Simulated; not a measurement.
## Electronic structure of TbTl in real space

Input

```
crystal:
  lattice:
    - [3.7849013879, 0.0, 0.0]
    - [0.0, 3.7849013879, 0.0]
    - [0.0, 0.0, 3.7849013879]
  atoms:
    - { symbol: Tl, position: [0.5, 0.5, 0.5] }
    - { symbol: Tb, position: [0.0, 0.0, 0.0], spin: 6.0 }
hamiltonian:
  xc: pbe
  pseudopotentials: { kind: paw }
magnetization:
  spin_polarized: true
kpoints:
  mp_grid: { grid: [7, 7, 7] }
scf:
  occupations: { method: fermi_dirac, width: 0.05 }
output:
  forces: true
  stress: true
  eigenvalues: true
  write_density: true
  write_potential: true
  elf: true
  volumetric_format: npy
```

Run with:

```sh
dft run input.yaml --threads 2 --pin off --max-ram 5120MiB --backend cpu --events-out ev --progress --plain --runs-dir out
```

Below, planes, directions and counts refer to the conventional cell (a = 3.78 Å, b = 3.78 Å, c = 3.78 Å, α = 90.00°, β = 90.00°, γ = 90.00°).

Space group Pm-3m; computed pressure about 2 GPa in this cell; the SCF solution may not be the lowest one; no Hubbard U on the f states and no spin–orbit coupling; the program warned that an open shell was started evenly filled; spin-polarised.

All numbers below come from Kohn-Sham DFT of a periodic cell, PBE, built-in PAW.

Core electrons are frozen (PAW), and the valence fields are smoothed inside the atomic spheres.

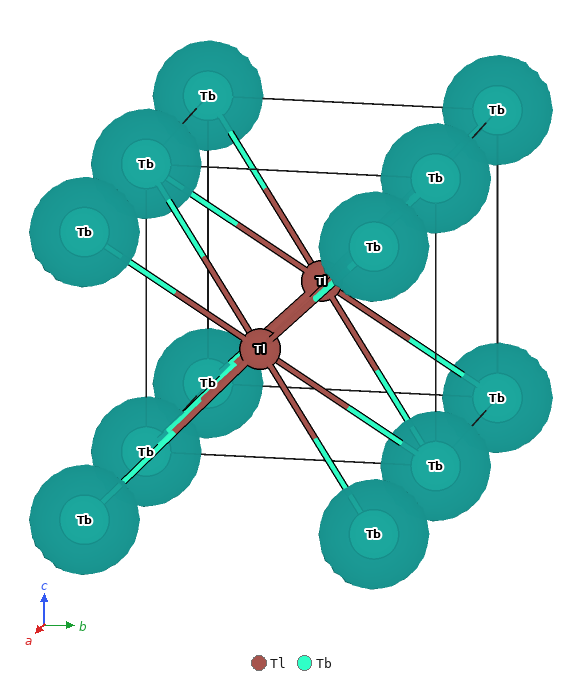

Figure 1. Isosurfaces of the magnetisation density (up minus down) at +0.8 (teal) and −0.8 e/Å³ (pink), seen slightly off an axis. Sticks mark near contacts.

> Where is the spin, and how is it ordered?

The spin density sits on Tb: +5.9 μB in one cell of 2 atoms: parallel moments, as they must be, since the calculation's own cell holds one magnetic site. The cell of the calculation (2 atoms) carries 6.1 μB of net spin moment. Only one sign reaches the isovalue.

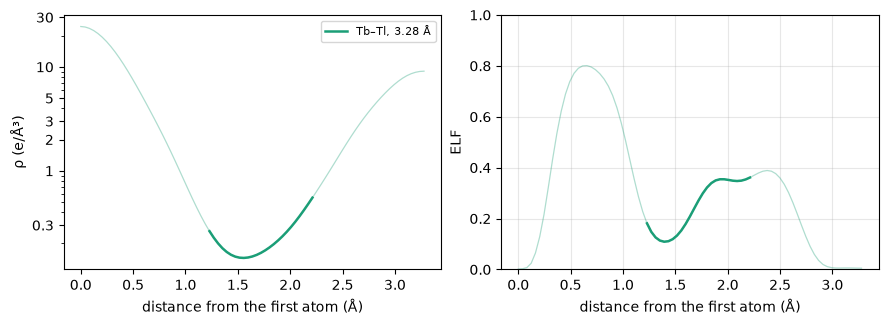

Figure 2. Valence electron density and electron localisation function along straight lines between neighbouring atoms. Thin, pale parts lie inside the atomic spheres.

> What can be read from the curves?

Tb–Tl (3.28 Å): ρ at the midpoint is about 0.15 e/Å³; the ELF is about 0.20 at the midpoint: no localised pair shows between them.

Time and hardware: the PBE single point behind this (2 atoms in its input) took 9.9 s on 2 threads of Intel Xeon at 2.7 GHz, with a peak memory of 0.38 GiB. The host was shared with other jobs. The program was a development build.
